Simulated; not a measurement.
# Which transitions make the dielectric constant of GaN?

GaN (space group F4̄3m, No. 216), a = 4.507 Å. The run used PBE, from independent transitions between the bands, on a mesh of 10 × 10 × 10 k-points, with Gaussian lines of 0.25 eV full width.

By the Kramers–Kronig relation, ε₂ at all energies fixes ε₁ at zero, which with the ions held still is ε∞.

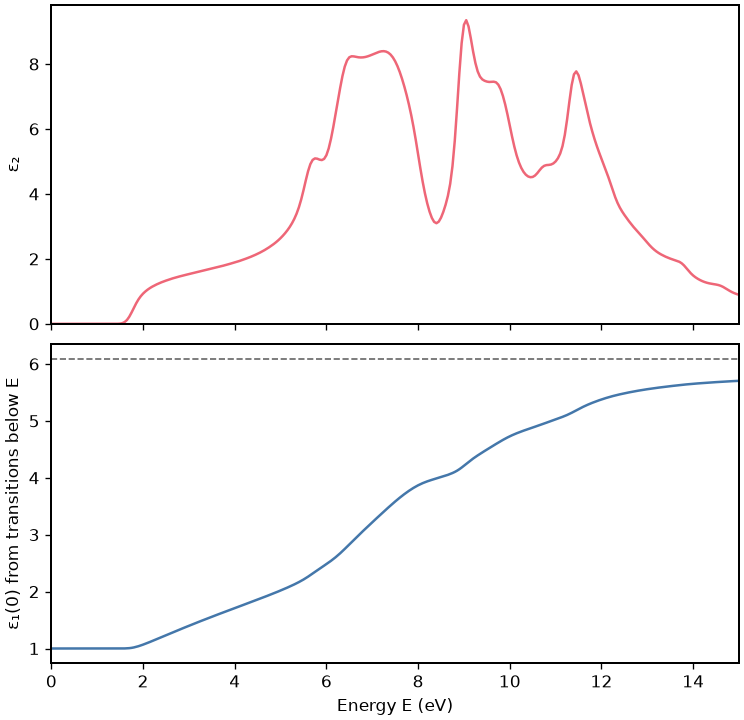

The lower curve adds up the transitions by ε₁(0) = 1 + (2/π) ∫ ε₂(E)/E dE, from zero to the energy on the axis. The dashed line marks where the run's own curve of ε₁ starts, 6.09. Half of what exceeds 1 is reached at 7.4 eV; transitions above 10 eV add 1.36. The integral ends at 5.70, so a small part comes from transitions beyond the plot. Weighted with E instead of 1/E, the same integral counts electrons: up to 15 eV it comes to 5.0 electrons for each GaN.

Local fields, left out here, as a rule lower ε∞. The attraction between electron and hole is left out; it would move strength to lower energies. PBE as a rule gives too small a gap, and with it too large a dielectric constant.

Unless a measurement is named, the values are calculated.

Cost of the run (SCF and optical response, PBE, GaN, 2 atoms, k-mesh 9×9×9, cutoff 420 eV, dense mesh 10×10×10): 6.6 s of wall time on 4 threads of Arm Neoverse N1, shared host.
